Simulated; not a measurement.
## Si_O in Al2O3 (R-3c): charge-transition levels and formation energies

Aim: at which Fermi levels does Si_O in Al2O3 (R-3c) change its charge? The model is a cell of 80 host atoms with 1 O taken out and 1 Si put in.

Main program and level: unnamed code; place-levels on PBEsol runs: charge-transition levels and formation energies with image-charge correction and potential alignment at the atomic sites; PAW set soft_1.

Experimental background.

For Al2O3, alpha (corundum) (high-purity reference sample), “Multi-petahertz electron interference in Cr:Al2O3 solid-state material” (2018, pmc:5906618) quotes earlier work: band gap (optical band gap of host from absorption) 8.7 eV [literature value quoted for a high-purity sample; optical absorption edge, temperature …].

This is a report of a sequence of runs, with most program output left out.

### 1. The starting structure

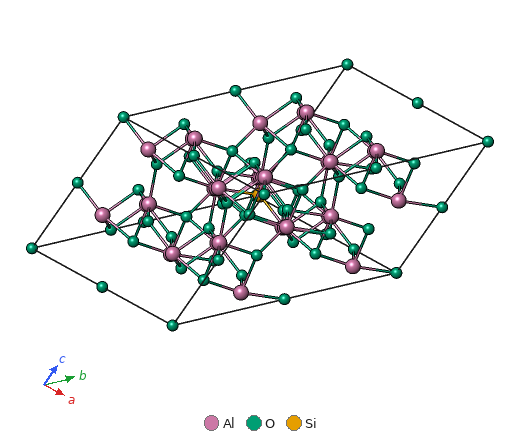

The starting structure, seen slightly off an axis (aluminium pink, oxygen teal, silicon orange). Bonds to atoms that aren't drawn are left out. Some periodic images of atoms are drawn too.

The cell holds 80 atoms: 32 Al, 47 O and 1 Si. Its edges and angles: a = 10.278 Å, b = 10.278 Å, c = 10.278 Å, α = 55.3°, β = 55.3°, γ = 55.3°. It derives from Al2O3 (space group R-3c). Nearest the centre at fractional (0.625, 0.278, 0.472): Si49 at 0.00 Å, Al2 at 1.86 Å, Al41 at 1.86 Å, Al53 at 1.97 Å, Al54 at 1.97 Å, O16 at 2.53 Å, O80 at 2.53 Å, O58 at 2.62 Å.

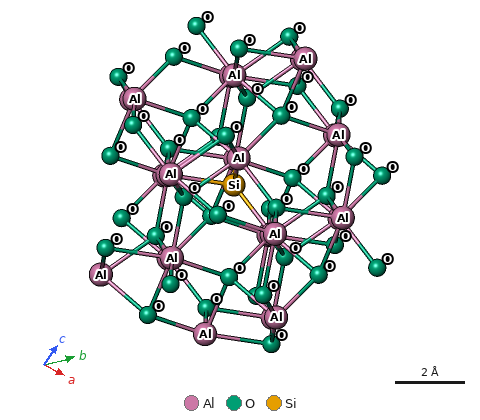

The atoms within 5 Å of the centre.

Screening for the image-charge correction: ε∞ = (3.29, 3.29, 3.26), ε0 = (9.66, 9.66, 11.75), from a response run on this crystal (DFPT, PBEsol) at that run's own cell.

The cell's shortest repeat is 9.5 Å.

### 2. What was run first

Levels follow from differences of total energies between charge states, each relaxed by itself.

Random displacements of about 0.05 Å break the site symmetry at the start, so that the relaxation can reach a distorted minimum if there is one. Forces are taken at one point at (¼, ¼, ¼). The cell holds 2 electrons more than the neutral one, with a uniform background that keeps it neutral on the whole.

The sampling was tested on the host first: at the k-points planned (1x1x1 shifted 0.25 0.25 0.25) its energy lies 0.004 eV an atom from the dense-mesh value, under the bound of 0.02 eV set for this test; that bounds the host's error, not the defect's.

One state's input; the others differ in charge, spin, start and seed, and in occupations where the table says so.

qm2.relax/input.yaml reads:

```yaml
crystal:
  lattice:
    - [2.38665266, 1.37793456, 4.33762254]
    - [-2.38665266, 1.37793456, 4.33762254]
    - [0.0, -2.75586912, 4.33762254]
  atoms:
    - { symbol: Al, position: [0.6479532, 0.6479532, 0.6479532] }
    - { symbol: Al, position: [0.8520468, 0.8520468, 0.8520468] }
    - { symbol: Al, position: [0.1479532, 0.1479532, 0.1479532] }
    - { symbol: Al, position: [0.3520468, 0.3520468, 0.3520468] }
    - { symbol: O, position: [0.44416831, 0.05583169, 0.75] }
    - { symbol: O, position: [0.94416831, 0.25, 0.55583169] }
    - { symbol: O, position: [0.05583169, 0.75, 0.44416831] }
    - { symbol: O, position: [0.75, 0.44416831, 0.05583169] }
    - { symbol: O, position: [0.25, 0.55583169, 0.94416831] }
    - { symbol: O, position: [0.55583169, 0.94416831, 0.25] }
  supercell: [2, 2, 2]
  defects: [{ substitution: { at: 48, symbol: Si } }]
total_charge: -2
basis:
  ecutwfc: 420
  xc_grid: 2
hamiltonian:
  xc: pbesol
  pseudopotentials: { kind: paw, paw: { folder: soft_1 }, xc_functional: pbe }
kpoints:
  mp_grid: { grid: [1, 1, 1], shift: [0.25, 0.25, 0.25] }
scf:
  occupations: { method: fixed }
  max_iter: 80
output:
  forces: true
  charged_corrections: { epsilon: [3.29, 3.29, 3.26], static_epsilon: [9.66, 9.66, 11.75] }
relax:
  f_tol: 0.02
  max_steps: 80
  random_displacement: { amplitude: 0.05, seed: 8097 }
checkpoint:
  write: "../qm2.relax.run"
  compress: false
  write_wavefunctions: true
  write_every: 100000
```

On the command line:

```console
> dft run input.yaml --threads 4 --pin off --max-ram 7536MiB --backend cpu --events-out ev --progress --plain --runs-dir out
```

The relaxed structure is kept and the sampling changed to a 2×2×2 shifted mesh.

The run of this state that the levels use, under PBEsol:

qm2.point/input.yaml reads:

```yaml
crystal:
  checkpoint: "../qm2.relax.run"
  host: checkpoint
total_charge: -2
basis:
  ecutwfc: 420
  xc_grid: 2
hamiltonian:
  xc: pbesol
  pseudopotentials: { kind: paw, paw: { folder: soft_1 }, xc_functional: pbe }
kpoints:
  mp_grid: { grid: [2, 2, 2], shift: [0.5, 0.5, 0.5] }
scf:
  occupations: { method: fermi_dirac, width: 0.01 }
  max_iter: 80
output:
  forces: true
  eigenvalues: true
  charged_corrections:
    epsilon: [3.29, 3.29, 3.26]
    static_epsilon: [9.66, 9.66, 11.75]
    defect_position: [0.625, 0.277916, 0.472084]
  eigenstates: { localisation: true }
  populations: true
  band_densities: [{ bands: [v1, v1] }, { bands: [c1, c1] }]
  write_density: true
  write_potential: true
  volumetric_format: npy
checkpoint:
  read: "../qm2.relax.run"
  write: "../qm2.point.run"
  compress: false
  write_wavefunctions: false
  write_every: 100000
```

Relaxations under PBEsol at one point at (¼, ¼, ¼); times on 4 threads of Intel Xeon Gold 6455B (Sapphire Rapids), shared host:

```tsv
charge	moment (μB)	occupations	outcome	steps	largest displacement against the far atoms (Å)	time
−2	0	fixed	converged	7	0.37	24 s
−1	1	fixed	converged	6	0.37	42 s
0	0	fixed	converged	9	0.39	31 s
0	2	fixed	converged	6	0.38	40 s
+1	1	fixed	converged	13	0.73	98 s
+1	3	fixed	converged	6	0.43	39 s
```

Single points under PBEsol at a 2×2×2 shifted mesh; times on 4 threads of Intel Xeon Gold 6455B (Sapphire Rapids), shared host:

```tsv
charge	moment (μB)	occupations	outcome	time
−2	0	fermi-dirac	converged	24 s
−1	1	fermi-dirac	converged	58 s
0	0	fermi-dirac	converged	24 s
0	2	fermi-dirac	converged	59 s
+1	1	fermi-dirac	converged	53 s
+1	3	fermi-dirac	converged	54 s
```

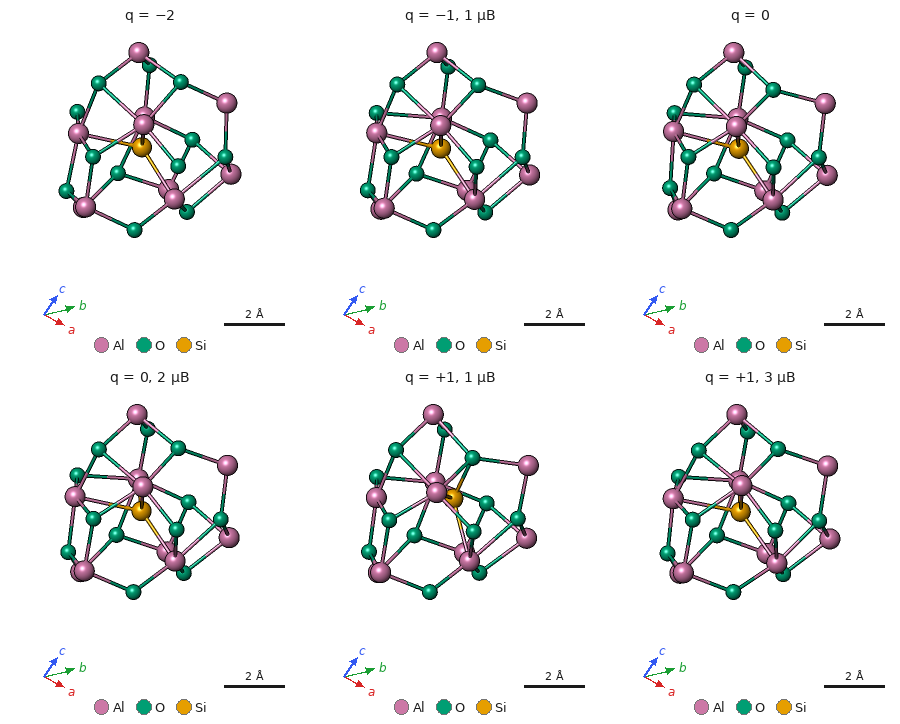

The structures near the centre after relaxation with PBEsol, by charge.

Distances (Å) from Si49 to the nearest atoms after relaxation with PBEsol:

```tsv
charge	moment (μB)	1.	2.	3.	4.	5.	6.
−2	0	Al 2.10	Al 2.10	Al 2.19	Al 2.19	O 2.83	O 2.84
−1	1	Al 2.12	Al 2.12	Al 2.23	Al 2.24	O 2.77	O 2.77
0	0	Al 2.14	Al 2.14	Al 2.28	Al 2.28	O 2.61	O 2.64
0	2	Al 2.13	Al 2.13	Al 2.30	Al 2.30	O 2.70	O 2.70
+1	1	O 1.84	Al 2.15	Al 2.23	Al 2.23	O 2.27	Al 2.59
+1	3	Al 2.19	Al 2.19	Al 2.32	Al 2.32	O 2.66	O 2.66
```

### 3. place-levels, PBEsol

A charged cell interacts with its images and the background, and its potential has another zero than the host's. place-levels removes the first by a point-charge model, screened by the static dielectric constant since the ions have relaxed around the charge, and the second by comparing potentials at atoms far from the defect.

The host is a run of the defect-free crystal in the same cutoffs, grids and k-points, so that basis and sampling errors cancel in part in the differences. The host is run in a cell of 10 atoms on a matching mesh. Its band edges are searched through the zone by a band path, so the gap is smaller than, or equal to, that on the mesh. Chemical potentials are energies per atom of O (O2 molecule) and Si (diamond), run with the same functional and cutoff.

levels.point.yaml reads:

```yaml
host:
  run: host.point.run
states: [qm2.point.run, qm1_M1.point.run, q0.point.run, q0_M2.point.run, qp1_M1.point.run, qp1_M3.point.run]
geometry_from:
  qm2.point.run: qm2.relax.run
  qm1_M1.point.run: qm1_M1.relax.run
  q0.point.run: q0.relax.run
  q0_M2.point.run: q0_M2.relax.run
  qp1_M1.point.run: qp1_M1.relax.run
  qp1_M3.point.run: qp1_M3.relax.run
  host.point.run: host.relax.run
chemical_potentials:
  O:
    energy: -558.291301
    dataset: <sha256 of the dataset>
  Si:
    energy: -621.49341
    dataset: <sha256 of the dataset>
epsilon: [3.29, 3.29, 3.26]
static_epsilon: [9.66, 9.66, 11.75]
vertical:
  - { from: qm2.point.run, to: qm2.point_neutral.run }
  - { from: qm1_M1.point.run, to: qm1_M1.point_neutral.run }
  - { from: qp1_M1.point.run, to: qp1_M1.point_neutral.run }
  - { from: qp1_M3.point.run, to: qp1_M3.point_neutral.run }
```

On the command line:

```console
> dft place-levels levels.point.yaml -- --threads 4 --pin off --max-ram 7536MiB
```

The job ended after 0.46 s (4 threads of Intel Xeon Gold 6455B (Sapphire Rapids), shared host).

Levels between the charges placed, in eV above the valence top:

```tsv
	gap (eV)	(+1/0)	(0/−1)	(−1/−2)
PBEsol	6.04	3.78	4.40	5.26
```

Corrections by state:

```tsv
charge	moment (μB)	image terms and alignment (eV)	band filling (eV)	ε used	over the lowest of its charge, as the program ranks them, band filling apart (eV)
+1	1.0	0.306	-	principal values (9.66, 9.66, 11.75)	0.000
0	0.0	0.000	-	-	0.000
−1	1.0	0.097	-	principal values (9.66, 9.66, 11.75)	0.000
−2	0.0	0.608	-	principal values (9.66, 9.66, 11.75)	0.000
+1	3.0	0.347	-	principal values (9.66, 9.66, 11.75)	1.258
0	2.0	0.000	-	-	0.321
```

The charged structures listed were also run neutral, and place-levels reads from each pair, by the potential or the spins, how wide the charge is by which they differ; that can be the carrier of either run.

```tsv
charge	rms radius (Å)	spread where it is widest against the cell (Å)	wide from (Å)	reading
+1	2.0	1.28	1.36	narrow
−1	1.6	0.98	1.36	narrow
−2	1.7	1.04	1.36	narrow
```

The neutral runs of these pairs need not share the spin of the lowest neutral state, and very wide values only mean spread over the cell.

From the program's caveats on the states, each cut to its opening words:

- charge +1 (1 μB): its alignment with the host at atomic sites is doubtful: the mean over the far sites moves by +0.0520 eV from their farther parts to their nearer, more than [...]
- charge +1 (1 μB): its displacements don't fall off away from the defect: farther atoms stand 0.035 Å off the host's places
- charge 0: its displacements don't fall off away from the defect: farther atoms stand 0.023 Å off the host's places
- charge −2: it parts from the run that its charge is read beside by 2 carriers, of which the mean alone is read, by its potential at epsilon [3.29, 3.29, 3.26], taken for [...]
- charge −2: its displacements don't fall off away from the defect: farther atoms stand 0.03 Å off the host's places
- charge +1 (3 μB): it parts from the run at its places by a charge that spreads by about 1.4 Å along one vector (1.4 Å or more is wide), by its potential at epsilon [3.29, 3.29, [...]
- charge +1 (3 μB): its displacements don't fall off away from the defect: farther atoms stand 0.017 Å off the host's places

The host's formation energy from the elements is -3.093 eV per atom; it sets how far the chemical potentials can move.

Limit set by the element alone; other compounds of these elements are not counted. Chemical potentials from the elements' reference states: Al 0.00 eV, O -5.15 eV, Si 0.00 eV. Formation energy by charge state (Al-rich; gap 6.04 eV):

```tsv
charge	at valence top (eV)	at conduction bottom (eV)	correction included (eV)
+1	5.08	11.12	0.31
0	8.86	8.86	0.00
−1	13.26	7.22	0.10
−2	18.52	6.45	0.61
```

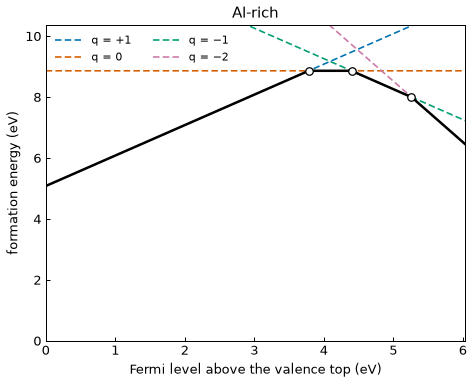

Formation energy against Fermi level; the thick line follows the lowest charge state and circles mark the transition levels.

Limit set by the element alone; other compounds of these elements are not counted. Chemical potentials from the elements' reference states: O 0.00 eV, Al -7.73 eV, Si 0.00 eV. Formation energy by charge state (O-rich; gap 6.04 eV):

```tsv
charge	at valence top (eV)	at conduction bottom (eV)	correction included (eV)
+1	10.24	16.27	0.31
0	14.02	14.02	0.00
−1	18.42	12.38	0.10
−2	23.68	11.60	0.61
```

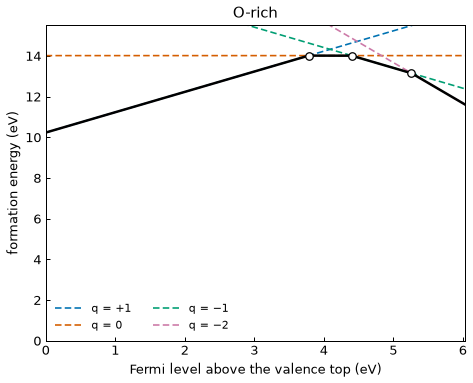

Formation energy against Fermi level; the thick line follows the lowest charge state and circles mark the transition levels.

The charge transition levels (eV, zero at the valence-band top of the host):

```tsv
	conduction bottom	valence top
Si_O	6.04	0.00
```

```tsv
	level	energy (eV)
Si_O	(+1/0)	3.78
Si_O	(0/−1)	4.40
Si_O	(−1/−2)	5.26
```

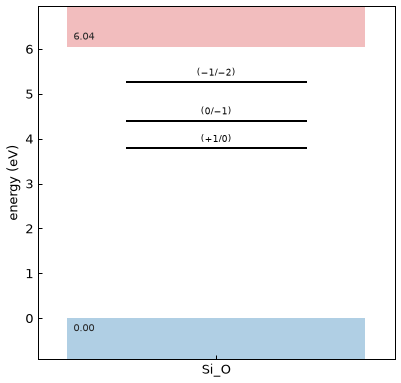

Charge transition levels. Shaded: valence and conduction bands.

### 4. The same at the relaxations' own k-points

The relaxations' own energies give the levels at their sampling, for comparison.

levels.relax_mesh.yaml reads:

```yaml
host:
  run: host.relax.run
states: [qm2.relax.run, qm1_M1.relax.run, q0.relax.run, q0_M2.relax.run, qp1_M1.relax.run, qp1_M3.relax.run]
chemical_potentials:
  O:
    energy: -558.291301
    dataset: <sha256 of the dataset>
  Si:
    energy: -621.49341
    dataset: <sha256 of the dataset>
```

On the command line:

```console
> dft place-levels levels.relax_mesh.yaml -- --threads 4 --pin off --max-ram 7536MiB
```

Run time: 0.13 s. Hardware: 4 threads.

Levels between neighbouring charges, in eV above the valence top:

```tsv
	gap (eV)	(+1/0)	(0/−1)	(−1/−2)
one point at (¼, ¼, ¼)	6.04	3.81	4.41	5.26
a 2×2×2 shifted mesh	6.04	3.78	4.40	5.26
```

Going from one point at (¼, ¼, ¼) to a 2×2×2 shifted mesh moves the levels that carry no band-filling term by up to 0.03 eV and formation energies against the elements by up to 0.02 eV.

### 5. Summary of results

```
gap of the host                                                          : 6.04 eV (PBEsol)
level (plus 1/0)                                                         : 3.78 eV above the valence top
level (0/minus 1)                                                        : 4.40 eV above the valence top
level (minus 1/minus 2)                                                  : 5.26 eV above the valence top
lowest of the charges placed, just above the valence top (0.02 eV)       : +1
lowest of the charges placed, just below the conduction bottom (0.02 eV) : −2
lowest formation energy at mid-gap of the charges run, Al-rich           : 8.10 eV
lowest formation energy at mid-gap of the charges run, O-rich            : 13.25 eV
```

What this shows: Of the charges placed (−2, −1, 0 and +1), the lowest changes at 3.78 eV (+1/0), 4.40 eV (0/−1) and 5.26 eV (−1/−2) above the valence top, in a gap of 6.04 eV. Charges above +1 and below −2 were not placed, so these runs say nothing of levels that involve them. States placed: +1 at 1 μB and 3 μB; 0 at 0 μB and 2 μB; −1 at 1 μB; −2 at 0 μB. Other spin states or structures, where not listed, weren't placed. Si is taken at its element; compounds, which aren't counted here, bound the chemical potentials and would shift these formation energies. Going from one point at (¼, ¼, ¼) to a 2×2×2 shifted mesh moves the levels that carry no band-filling term by up to 0.03 eV and formation energies against the elements by up to 0.02 eV. The program doubts the alignment of potentials for at least one state, a sign that the cell is small. What this leaves open: PBEsol makes the gap too small and tends to spread out bound carriers; where a gas molecule sets a chemical potential or the host's formation energy, its binding is uncorrected.

Computed beside measured:

| quantity | measured | PBEsol |
| --- | --- | --- |
| band gap (least gap of the host; the measured gap is an optical one, which needn't be the least gap) (eV) | 8.7 | 6.04 (-2.66 eV) |

Measured values from pmc:5906618 (2018).

How well it matches: The band gap is off by -2.66 eV: a clear miss. Local and semilocal functionals usually give gaps below the measured ones. An optical gap can lie under the band gap by the exciton's binding. Zero-point and thermal motion shift the measured gap.

[Logs are printed without paths, hosts, clocks, repeated set-up lines and the standing remarks that a program may print on its own settings, such as how far it seeks lower states.]

[Hosts, paths, dates, database ids (printed as entryN), source tags and the programs' standing remarks are cut or masked in the printed files.]

[Where a table of states has a column of steps, it counts the stored structures, which are thinned; the runs took as many ionic steps or more.]

[A defect's name tells the site on which it was built; relaxed atoms can leave that site.]

[For some hosts the program warned that the k-mesh of the response run may be too coarse for force constants and the static dielectric constant; such warnings are not shown here.]
